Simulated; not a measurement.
# Charge state −1 of I_O in SrO (Fm-3m)

One charge state (−1) of a substitutional impurity in SrO (Fm-3m), run in a cell of 54 host atoms with 1 O taken out and 1 I put in.

Method: plane-wave PAW DFT, r2SCAN; relaxation and single points of a defect supercell at fixed charge in a uniform background.

## Step 1: Starting point

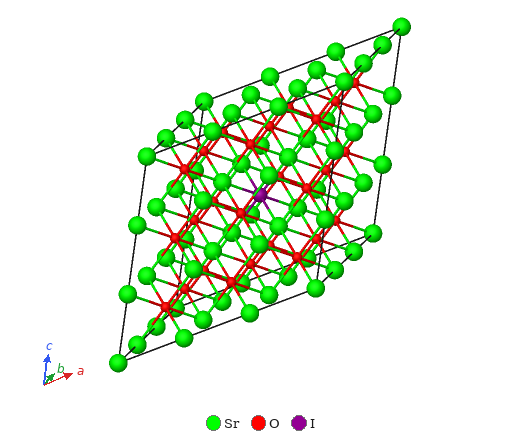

The cell as given, slightly off an axis (strontium green, oxygen red, iodine purple). Bonds to atoms that aren't drawn are left out. Some periodic images of atoms are drawn too.

The cell holds 54 atoms: 27 Sr, 26 O and 1 I. Its edges and angles: a = 10.947 Å, b = 10.947 Å, c = 10.947 Å, α = 60.0°, β = 60.0°, γ = 60.0°. It derives from SrO (space group Fm-3m). Nearest the centre at fractional (0.667, 0.667, 0.333): I52 at 0.00 Å, Sr27 at 2.58 Å, Sr33 at 2.58 Å, Sr31 at 2.58 Å, Sr43 at 2.58 Å, Sr45 at 2.58 Å, Sr49 at 2.58 Å, O46 at 3.65 Å. The cell carries charge −1.

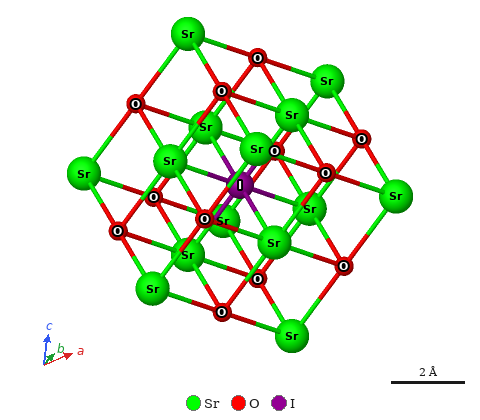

The atoms within 5 Å of the centre.

The host's dielectric constants go in as inputs: 3.86 for the electrons alone, 21.43 with the ions, computed on the host (DFPT, PBEsol, on the r2SCAN cell), and a cell off the functional's own equilibrium shifts the ionic part.

The cell's shortest repeat is 10.9 Å.

## Step 2: Relaxing the atoms, r2SCAN

Each atom starts 0.05 Å or so off its site in a random direction: a symmetric start keeps its symmetry, and would miss off-centre moves and Jahn–Teller distortions. Forces are taken at one point at (¼, ¼, ¼). The cell holds 1 electron more than the neutral one, with a uniform background that keeps it neutral on the whole.

The input, qm1.relax/input.yaml:

```yaml
crystal:
  lattice:
    - [0.0, 7.74040792, 7.74040792]
    - [7.74040792, 0.0, 7.74040792]
    - [7.74040792, 7.74040792, 0.0]
  atoms:
    - { symbol: Sr, position: [0.16666667, 0.16666667, 0.16666667] }
    - { symbol: O, position: [0.0, 0.0, 0.0] }
    - { symbol: Sr, position: [0.16666667, 0.16666667, 0.5] }
    - { symbol: O, position: [0.0, 0.0, 0.33333333] }
    - { symbol: Sr, position: [0.16666667, 0.16666667, 0.83333333] }
    - { symbol: O, position: [0.0, 0.0, 0.66666667] }
    - { symbol: Sr, position: [0.16666667, 0.5, 0.16666667] }
    - { symbol: O, position: [0.0, 0.33333333, 0.0] }
    - { symbol: Sr, position: [0.16666667, 0.5, 0.5] }
    - { symbol: O, position: [0.0, 0.33333333, 0.33333333] }
    - { symbol: Sr, position: [0.16666667, 0.5, 0.83333333] }
    - { symbol: O, position: [0.0, 0.33333333, 0.66666667] }
    - { symbol: Sr, position: [0.16666667, 0.83333333, 0.16666667] }
    - { symbol: O, position: [0.0, 0.66666667, 0.0] }
    - { symbol: Sr, position: [0.16666667, 0.83333333, 0.5] }
    - { symbol: O, position: [0.0, 0.66666667, 0.33333333] }
    - { symbol: Sr, position: [0.16666667, 0.83333333, 0.83333333] }
    - { symbol: O, position: [0.0, 0.66666667, 0.66666667] }
    - { symbol: Sr, position: [0.5, 0.16666667, 0.16666667] }
    - { symbol: O, position: [0.33333333, 0.0, 0.0] }
    - { symbol: Sr, position: [0.5, 0.16666667, 0.5] }
    - { symbol: O, position: [0.33333333, 0.0, 0.33333333] }
    - { symbol: Sr, position: [0.5, 0.16666667, 0.83333333] }
    - { symbol: O, position: [0.33333333, 0.0, 0.66666667] }
    - { symbol: Sr, position: [0.5, 0.5, 0.16666667] }
    - { symbol: O, position: [0.33333333, 0.33333333, 0.0] }
    - { symbol: Sr, position: [0.5, 0.5, 0.5] }
    - { symbol: O, position: [0.33333333, 0.33333333, 0.33333333] }
    - { symbol: Sr, position: [0.5, 0.5, 0.83333333] }
    - { symbol: O, position: [0.33333333, 0.33333333, 0.66666667] }
    - { symbol: Sr, position: [0.5, 0.83333333, 0.16666667] }
    - { symbol: O, position: [0.33333333, 0.66666667, 0.0] }
    - { symbol: Sr, position: [0.5, 0.83333333, 0.5] }
    - { symbol: O, position: [0.33333333, 0.66666667, 0.33333333] }
    - { symbol: Sr, position: [0.5, 0.83333333, 0.83333333] }
    - { symbol: O, position: [0.33333333, 0.66666667, 0.66666667] }
    - { symbol: Sr, position: [0.83333333, 0.16666667, 0.16666667] }
    - { symbol: O, position: [0.66666667, 0.0, 0.0] }
    - { symbol: Sr, position: [0.83333333, 0.16666667, 0.5] }
    - { symbol: O, position: [0.66666667, 0.0, 0.33333333] }
    - { symbol: Sr, position: [0.83333333, 0.16666667, 0.83333333] }
    - { symbol: O, position: [0.66666667, 0.0, 0.66666667] }
    - { symbol: Sr, position: [0.83333333, 0.5, 0.16666667] }
    - { symbol: O, position: [0.66666667, 0.33333333, 0.0] }
    - { symbol: Sr, position: [0.83333333, 0.5, 0.5] }
    - { symbol: O, position: [0.66666667, 0.33333333, 0.33333333] }
    - { symbol: Sr, position: [0.83333333, 0.5, 0.83333333] }
    - { symbol: O, position: [0.66666667, 0.33333333, 0.66666667] }
    - { symbol: Sr, position: [0.83333333, 0.83333333, 0.16666667] }
    - { symbol: O, position: [0.66666667, 0.66666667, 0.0] }
    - { symbol: Sr, position: [0.83333333, 0.83333333, 0.5] }
    - { symbol: I, position: [0.66666667, 0.66666667, 0.33333333] }
    - { symbol: Sr, position: [0.83333333, 0.83333333, 0.83333333] }
    - { symbol: O, position: [0.66666667, 0.66666667, 0.66666667] }
  host:
    repeats: [3, 3, 3]
    atoms:
      - { symbol: Sr, position: [0.5, 0.5, 0.5] }
      - { symbol: O, position: [0.0, 0.0, 0.0] }
total_charge: -1
basis:
  ecutwfc: 500
  xc_grid: 2
hamiltonian:
  xc: r2scan
  pseudopotentials: { kind: paw, paw: { folder: soft_1 } }
kpoints:
  mp_grid: { grid: [1, 1, 1], shift: [0.25, 0.25, 0.25] }
scf:
  occupations: { method: fixed }
  max_iter: 100
output:
  forces: true
  charged_corrections:
    epsilon: 3.86
    static_epsilon: 21.43
    defect_position: [0.666667, 0.666667, 0.333333]
relax:
  f_tol: 0.02
  max_steps: 80
  random_displacement: { amplitude: 0.05, seed: 5674 }
checkpoint:
  write: "../qm1.relax.run"
  compress: false
  write_wavefunctions: true
  write_every: 100000
```

Launch:

```sh
dft run input.yaml --threads 4 --pin off --max-ram 15073MiB --backend cpu --events-out ev --progress --plain --runs-dir out
```

Numbers of over 12 decimals in the logs are rounded to 6 here.

The program printed:

```text
[... repeated set-up lines and file paths are left out, and long positions are rounded to six places ...]
Engine: dft, x86_64-unknown-linux-gnu
Pseudopotentials: kind: paw
Pseudopotential: Sr, paw, valence charge 10, recommended cutoff 500 eV (meta_gga), soft_1/Sr.paw
Pseudopotential: O, paw, valence charge 6, recommended cutoff 500 eV (meta_gga), soft_1/O.paw
Pseudopotential: I, paw, valence charge 17, recommended cutoff 500 eV (meta_gga), soft_1/I.paw
Functional definition: r2SCAN
  parameter k0 = 0.174
  parameter k1 = 0.065
  parameter a1 = 4.9479
  exchange = r2scan_x(k0 = k0, k1 = k1, a1 = a1)
  correlation = r2scan_c
Crystal: 54 atoms, lattice volume = 927.516 Å³
Basis set: ecut = 500 eV, 23505 PW (Γ), exchange–correlation on 160×160×160 points (8 copies of the dense FFT grid, shifted against one another)
Bands: 276, of which v1, the nominal top of the filled ones, is band 222 counted from 1 (221 counted from 0)
Symmetry: 1 space group operations
k-points: 1
Non-local potential: Sr, projectors of the file, l = 0: 3, l = 1: 2, l = 2: 2
Non-local potential: O, projectors of the file, l = 0: 2, l = 1: 2, l = 2: 1
Non-local potential: I, projectors of the file, l = 0: 2, l = 1: 2, l = 2: 2, l = 3: 1
PAW form: soft (Blöchl's): semilocal exchange-correlation on the pseudo side does not see the compensation charge
PAW frozen core: Sr, regenerated for the run's functional (the file was generated under x = pbe(κ = 0.804, μ = 0.219515), c = pbe(β = 0.066725))
PAW frozen core: O, regenerated for the run's functional (the file was generated under x = pbe(κ = 0.804, μ = 0.219515), c = pbe(β = 0.066725))
PAW frozen core: I, regenerated for the run's functional (the file was generated under x = pbe(κ = 0.804, μ = 0.219515), c = pbe(β = 0.066725))
PAW one-centre angular grid: Sr, 302 points (default); XC on 160 Gauss nodes
PAW one-centre angular grid: O, 302 points (default); XC on 160 Gauss nodes
PAW one-centre angular grid: I, 590 points (default); XC on 160 Gauss nodes
Initial density: superposition of atomic densities (chi_scale 0.1, normalization cell, long waves kept (reshape's long-wave potential 0.03 eV rms))
Initial wavefunctions: pseudopotential atomic-orbital guess
Functional: x = r2scan, c = r2scan; τ floored in thin density (d = 2e-4 eV/Å³)
SCF iter   1: F=—  HF=-118368.901747 eV  |F-HF|=—  |Δ(HF+E_count)|=         —  Δρ=7.92e-2  dr2=4.68e1  dr2_τ=2.10e0  ethr=3.10e-3  ⟨swp⟩=11.0  Hψ=1091  notcnv=0  defer=52
preconditioner: auto → Resta (q_TF=auto, 2.413 Å⁻¹)  ε∞=3.2  [insulator: Δε(μ)=0.057 eV  Ē_g=15.854 eV  n_scr=228 (ndim 8)  ℏωp=23.8 eV  f_vac=0.000  ε∞_Penn≈3.2]
SCF iter   2: F=—  HF=-118366.556641 eV  |F-HF|=—  |Δ(HF+E_count)|=    2.35e0  Δρ=3.11e-2  dr2=1.12e1  dr2_τ=1.63e0  ethr=3.10e-3  ⟨swp⟩=4.0  Hψ=588  notcnv=0  defer=52
SCF iter   3: F=—  HF=-118366.011895 eV  |F-HF|=—  |Δ(HF+E_count)|=   5.45e-1  Δρ=1.57e-2  dr2=2.59e0  dr2_τ=1.09e-1  ethr=2.51e-3  ⟨swp⟩=2.0  Hψ=366  notcnv=0  defer=52
SCF iter   4: F=—  HF=-118366.858604 eV  |F-HF|=—  |Δ(HF+E_count)|=   8.47e-1  Δρ=6.42e-3  dr2=6.80e-1  dr2_τ=1.59e-2  ethr=5.83e-4  ⟨swp⟩=3.0  Hψ=490  notcnv=0  defer=52
SCF iter   5: F=—  HF=-118366.913905 eV  |F-HF|=—  |Δ(HF+E_count)|=   5.53e-2  Δρ=3.84e-3  dr2=2.98e-1  dr2_τ=9.64e-3  ethr=1.53e-4  ⟨swp⟩=5.0  Hψ=426  notcnv=0  defer=52
SCF iter   6: F=—  HF=-118366.895236 eV  |F-HF|=—  |Δ(HF+E_count)|=   1.87e-2  Δρ=2.89e-3  dr2=1.63e-1  dr2_τ=8.41e-4  ethr=6.71e-5  ⟨swp⟩=3.0  Hψ=314  notcnv=0  defer=52
SCF iter   7: F=—  HF=-118366.883108 eV  |F-HF|=—  |Δ(HF+E_count)|=   1.21e-2  Δρ=2.25e-3  dr2=1.02e-1  dr2_τ=6.55e-4  ethr=3.68e-5  ⟨swp⟩=3.0  Hψ=233  notcnv=0  defer=52
SCF iter   8: F=—  HF=-118366.873569 eV  |F-HF|=—  |Δ(HF+E_count)|=   9.54e-3  Δρ=1.27e-3  dr2=2.91e-2  dr2_τ=3.07e-4  ethr=2.29e-5  ⟨swp⟩=4.0  Hψ=317  notcnv=0  defer=52
SCF iter   9: F=—  HF=-118366.871867 eV  |F-HF|=—  |Δ(HF+E_count)|=   1.70e-3  Δρ=6.20e-4  dr2=7.31e-3  dr2_τ=1.15e-4  ethr=6.55e-6  ⟨swp⟩=4.0  Hψ=425  notcnv=0  defer=52
SCF iter  10: F=—  HF=-118366.873565 eV  |F-HF|=—  |Δ(HF+E_count)|=   1.70e-3  Δρ=5.58e-4  dr2=5.60e-3  dr2_τ=8.72e-5  ethr=1.65e-6  ⟨swp⟩=2.0  Hψ=358  notcnv=0  defer=52
SCF iter  11: F=—  HF=-118366.873411 eV  |F-HF|=—  |Δ(HF+E_count)|=   1.54e-4  Δρ=2.80e-4  dr2=1.36e-3  dr2_τ=2.75e-5  ethr=1.26e-6  ⟨swp⟩=2.0  Hψ=313  notcnv=0  defer=52
SCF iter  12: F=—  HF=-118366.873412 eV  |F-HF|=—  |Δ(HF+E_count)|=   1.08e-6  Δρ=1.58e-4  dr2=4.28e-4  dr2_τ=6.58e-6  ethr=3.05e-7  ⟨swp⟩=2.0  Hψ=431  notcnv=0  defer=52
SCF iter  13: F=—  HF=-118366.873411 eV  |F-HF|=—  |Δ(HF+E_count)|=   9.66e-7  Δρ=1.06e-4  dr2=2.16e-4  dr2_τ=2.05e-6  ethr=9.64e-8  ⟨swp⟩=2.0  Hψ=229  notcnv=0  defer=52
SCF iter  14: F=—  HF=-118366.873406 eV  |F-HF|=—  |Δ(HF+E_count)|=   4.60e-6  Δρ=3.64e-5  dr2=2.18e-5  dr2_τ=4.90e-7  ethr=4.86e-8  ⟨swp⟩=2.0  Hψ=229  notcnv=0  defer=52
SCF iter  15: F=-118366.873405 eV  HF=-118366.873406 eV  |F-HF|=3.86e-7  |Δ(HF+E_count)|=   4.93e-7  Δρ=8.09e-6  dr2=9.86e-7  dr2_τ=2.51e-8  ethr=2.25e-9  ⟨swp⟩=8.0  Hψ=1021  notcnv=0
SCF 1 converged in 15 iterations: F = -118366.873405 eV  dr2 = 9.86e-7
  greatest PAW one-centre occupation: 0.999 electrons in one spin orbital (limit 2), on the I atom at site 51 (counted from 0), in its partial waves of l = 2
relax step   1: F+E_penalty+E_count = -118366.87340541 eV  Δ(F+E_penalty+E_count) = +0.000e0 eV  max|allowed force component| = 7.966e0 eV/Å  Δτ_max = 0.0000 Å  (15 SCF iters, dr2 threshold 1.00e-5 eV, accepted)
[... the SCF cycles and remarks between the steps are left out from here to the last step ...]
relax step   2: F+E_penalty+E_count = -118371.41407640 eV  Δ(F+E_penalty+E_count) = -4.541e0 eV  max|allowed force component| = 2.648e0 eV/Å  Δτ_max = 0.1949 Å  (8 SCF iters, dr2 threshold 1.00e-4 eV, accepted)
relax step   3: F+E_penalty+E_count = -118372.64787781 eV  Δ(F+E_penalty+E_count) = -1.234e0 eV  max|allowed force component| = 7.875e-1 eV/Å  Δτ_max = 0.1836 Å  (7 SCF iters, dr2 threshold 1.00e-4 eV, accepted)
relax step   4: F+E_penalty+E_count = -118372.94127642 eV  Δ(F+E_penalty+E_count) = -2.934e-1 eV  max|allowed force component| = 3.572e-1 eV/Å  Δτ_max = 0.1178 Å  (6 SCF iters, dr2 threshold 5.48e-5 eV, accepted)
relax step   5: F+E_penalty+E_count = -118372.71769266 eV  Δ(F+E_penalty+E_count) = +2.236e-1 eV  max|allowed force component| = 8.798e-1 eV/Å  Δτ_max = 0.0889 Å  (7 SCF iters, dr2 threshold 1.13e-5 eV, rejected (line search))
relax step   6: F+E_penalty+E_count = -118372.99208063 eV  Δ(F+E_penalty+E_count) = -5.080e-2 eV  max|allowed force component| = 6.760e-2 eV/Å  Δτ_max = 0.0384 Å  (9 SCF iters, accepted)
relax step   7: F+E_penalty+E_count = -118372.99670309 eV  Δ(F+E_penalty+E_count) = -4.622e-3 eV  max|allowed force component| = 4.010e-2 eV/Å  Δτ_max = 0.0182 Å  (8 SCF iters, accepted)
relax step   8: F+E_penalty+E_count = -118372.99764124 eV  Δ(F+E_penalty+E_count) = -9.381e-4 eV  max|allowed force component| = 6.439e-2 eV/Å  Δτ_max = 0.0182 Å  (9 SCF iters, accepted)
relax step   9: F+E_penalty+E_count = -118373.00202743 eV  Δ(F+E_penalty+E_count) = -4.386e-3 eV  max|allowed force component| = 2.846e-2 eV/Å  Δτ_max = 0.0105 Å  (6 SCF iters, dr2 threshold 1.46e-6 eV, accepted)
SCF iter   1: F=—  HF=-118373.000753 eV  |F-HF|=—  |Δ(HF+E_count)|=         —  Δρ=7.19e-4  dr2=8.09e-3  dr2_τ=1.84e-2  ethr=5.68e-6  ⟨swp⟩=8.0  Hψ=711  notcnv=0  defer=52
SCF iter   2: F=—  HF=-118373.002187 eV  |F-HF|=—  |Δ(HF+E_count)|=   1.43e-3  Δρ=3.37e-4  dr2=1.53e-3  dr2_τ=7.81e-5  ethr=1.82e-6  ⟨swp⟩=3.0  Hψ=515  notcnv=0  defer=52
SCF iter   3: F=—  HF=-118373.002172 eV  |F-HF|=—  |Δ(HF+E_count)|=   1.52e-5  Δρ=1.93e-4  dr2=3.41e-4  dr2_τ=4.49e-5  ethr=3.45e-7  ⟨swp⟩=2.0  Hψ=410  notcnv=0  defer=52
SCF iter   4: F=—  HF=-118373.002148 eV  |F-HF|=—  |Δ(HF+E_count)|=   2.45e-5  Δρ=4.82e-5  dr2=2.43e-5  dr2_τ=1.37e-6  ethr=7.69e-8  ⟨swp⟩=2.0  Hψ=410  notcnv=0  defer=52
SCF iter   5: F=—  HF=-118373.003906 eV  |F-HF|=—  |Δ(HF+E_count)|=   1.76e-3  Δρ=1.32e-5  dr2=1.59e-6  dr2_τ=1.90e-7  ethr=5.47e-9  ⟨swp⟩=4.0  Hψ=532  notcnv=0  defer=52
SCF iter   6: F=—  HF=-118373.003907 eV  |F-HF|=—  |Δ(HF+E_count)|=   3.06e-7  Δρ=7.78e-6  dr2=4.23e-7  dr2_τ=5.18e-8  ethr=3.59e-10  ⟨swp⟩=2.0  Hψ=421  notcnv=0  defer=52
SCF iter   7: F=-118373.003906 eV  HF=-118373.003906 eV  |F-HF|=6.68e-9  |Δ(HF+E_count)|=   8.66e-9  Δρ=2.31e-6  dr2=3.55e-8  dr2_τ=5.48e-9  ethr=2.25e-11  ⟨swp⟩=4.0  Hψ=1136  notcnv=0
SCF 10 converged in 7 iterations: F = -118373.003906 eV  dr2 = 3.55e-8
relax step  10: F+E_penalty+E_count = -118373.00390649 eV  Δ(F+E_penalty+E_count) = -1.879e-3 eV  max|allowed force component| = 1.684e-2 eV/Å  Δτ_max = 0.0060 Å  (7 SCF iters, accepted)
NSCF: frozen V_eff on 1 k-points
the band table was solved once a step of the walk had ended and its energy, with any forces and stress, was formed, with the checks that follow a solve (1485 applications of the Hamiltonian). They found nothing against the state; [...]
iter 1 solved again at ethr=8.07e-12 eV; its pass at ethr=3.10e-3 eV (dr2=3.58e-8 eV) is discarded
SCF iter   1: F=—  HF=-118373.003906 eV  |F-HF|=—  |Δ(HF+E_count)|=         —  Δρ=2.32e-6  dr2=3.57e-8  dr2_τ=5.50e-9  ethr=8.07e-12  ⟨swp⟩=1.0  Hψ=768  notcnv=0
SCF iter   2: F=-118373.003907 eV  HF=-118373.003907 eV  |F-HF|=3.39e-9  |Δ(HF+E_count)|=   2.98e-9  Δρ=1.11e-6  dr2=7.17e-9  dr2_τ=1.30e-9  ethr=8.03e-12  ⟨swp⟩=4.0  Hψ=795  notcnv=0
SCF 11 converged in 2 iterations: F = -118373.003907 eV  dr2 = 7.17e-9
NSCF: frozen V_eff on 1 k-points
the band table was solved once a step of the walk had ended and its energy, with any forces and stress, was formed, with the checks that follow a solve (976 applications of the Hamiltonian). They found nothing against the state; [...]
SCF converged after 2 iterations
Free energy (F): -118373.003907 eV
Harris-Foulkes:  -118373.003907 eV  (|F-HF|=3.39e-9)
Internal energy: -118373.003907 eV  (E = F + TS)
E sigma→0 (E₀):  -118373.003907 eV
Fermi energy:    11.939318 eV
--- Per-component energies (eV) ---
  E_band       = -2117.088140
  E_kinetic    = 10989.822252
  E_local      = -25320.825163  (includes V_loc(G=0)·N_el)
  E_nonlocal   = 7741.748815
  E_hartree    = 7106.695077
  E_xc         = -6476.274092
  E_vxc        = -7487.117029  (∫ρ·V_xc dr)
  E_paw        = -82305.676168  (= ΣΔE_a)
  E_vpaw       = -2680.599249  (= ΣTr[D̂ρ^β])
  E_aug_tail   = 0.006298  (compensation charges beyond the density's cutoff)
  E_vtau       = 426.486090  (kinetic-family band-sum trace: ∫τ·v_τ [+ j·A + Jᵃ·Aᵃ] dr)
  E_ewald      = -30103.800569
  E_core_change = -4.700356  (= ΣΔE_core)
  E_smearing   = -0.000000  (= −TS)
  E_closure    = 0.000000  (closes the sum)
  E_deformation_potential = -18.971518  (in the stress; not in F)
  Σ components = -118373.003907   (vs F -118373.003907, Δ=0.00e0)
--- Forces (eV/Å), atoms counted from 1 ---
  atom   1  Sr    -0.00618555     0.00553142     0.00058196
  atom   2  O      0.00038783    -0.00121113    -0.00402307
  [... 24 atoms left out ...]
  atom  27  Sr    -0.00601189     0.00051163     0.00976674
  [... 3 atoms left out ...]
  atom  31  Sr     0.01484935    -0.01620556    -0.00166380
  [... 1 atom left out ...]
  atom  33  Sr     0.00249029    -0.00964904     0.00396157
  [... 2 atoms left out ...]
  atom  36  O     -0.00767228     0.00628175    -0.00207108
  [... 6 atoms left out ...]
  atom  43  Sr    -0.00161044     0.00581158    -0.00210118
  [... 1 atom left out ...]
  atom  45  Sr    -0.00643766     0.01688692    -0.00008713
  [... 2 atoms left out ...]
  atom  48  O      0.00861837    -0.00504720    -0.00877625
  atom  49  Sr     0.00168703     0.00284343    -0.01155105
  [... 2 atoms left out ...]
  atom  52  I     -0.00278531     0.00095864     0.00253021
  [... 1 atom left out ...]
  atom  54  O     -0.00928666    -0.00775021    -0.00851039
  max |Σ_I F_I| component: 3.49e-3 eV/Å
--- Charged-cell corrections in eV (Makov–Payne, q = -1.000 e, ε = 21.430) ---
  F (periodic)     = -118373.003907  (uncorrected; the corrections below are reported, never added to it)
  E_corr1          = +0.099502  (monopole, q²α_M/2εL)
  F Makov-Payne    = -118372.904404  (F + E_corr1; no measured alignment; for a localised charge, not one spread in a band: unchecked)
  no potential alignment in this run, which stands beside a crystal: run the host's input off dft write-host-input, and read the two finished runs by dft place-levels (neither reads a slab, a wire or a sheet, whose cell leaves a vacuum)
--- Band table (eV) ---
  k-point 0: bands = ["-37.4051", "-37.4047", "-37.3825", "-37.3756", [... 268 left out ...] "15.8504", "15.9396", "16.1114", "16.1875"]
--- Relaxed structure (10 steps of the walk, 9 accepted, 0 SCFs on fresh bases) ---
  F+E_penalty+E_count = -118373.00390649 eV   max|allowed force component| = 1.684e-2 eV/Å
  atoms:
    - { symbol: Sr, position: [0.166913, 0.164666, 0.169499] }
    - { symbol: O, position: [0.003737, 0.006631, -0.004803] }
    [... 24 atoms left out ...]
    - { symbol: Sr, position: [0.480033, 0.477005, 0.522856] }
    [... 3 atoms left out ...]
    - { symbol: Sr, position: [0.477861, 0.854042, 0.147831] }
    [... 1 atom left out ...]
    - { symbol: Sr, position: [0.478242, 0.854803, 0.520765] }
    [... 2 atoms left out ...]
    - { symbol: O, position: [0.329816, 0.666470, 0.670635] }
    [... 6 atoms left out ...]
    - { symbol: Sr, position: [0.854730, 0.480116, 0.145037] }
    [... 1 atom left out ...]
    - { symbol: Sr, position: [0.852427, 0.478070, 0.523282] }
    [... 2 atoms left out ...]
    - { symbol: O, position: [0.667053, 0.331170, 0.668766] }
    - { symbol: Sr, position: [0.855685, 0.852351, 0.145606] }
    [... 2 atoms left out ...]
    - { symbol: I, position: [0.666375, 0.666124, 0.334295] }
    [... 1 atom left out ...]
    - { symbol: O, position: [0.666691, 0.667812, 0.668921] }
```

Run time: 1.7 min. Hardware: 4 threads of Intel Xeon 6975P-C (Granite Rapids), shared host; peak memory 2.4 GiB; 6 min of CPU time.

(Part 1 of 2 ends here.)

[Logs are printed without paths, hosts, clocks, repeated set-up lines and the standing remarks that a program may print on its own settings, such as how far it seeks lower states.]

[Hosts, paths, dates, database ids (printed as entryN), source tags and the programs' standing remarks are cut or masked in the printed files.]

[A defect's name tells the site on which it was built; relaxed atoms can leave that site.]

[For some hosts the program warned that the k-mesh of the response run may be too coarse for force constants and the static dielectric constant; such warnings are not shown here.]
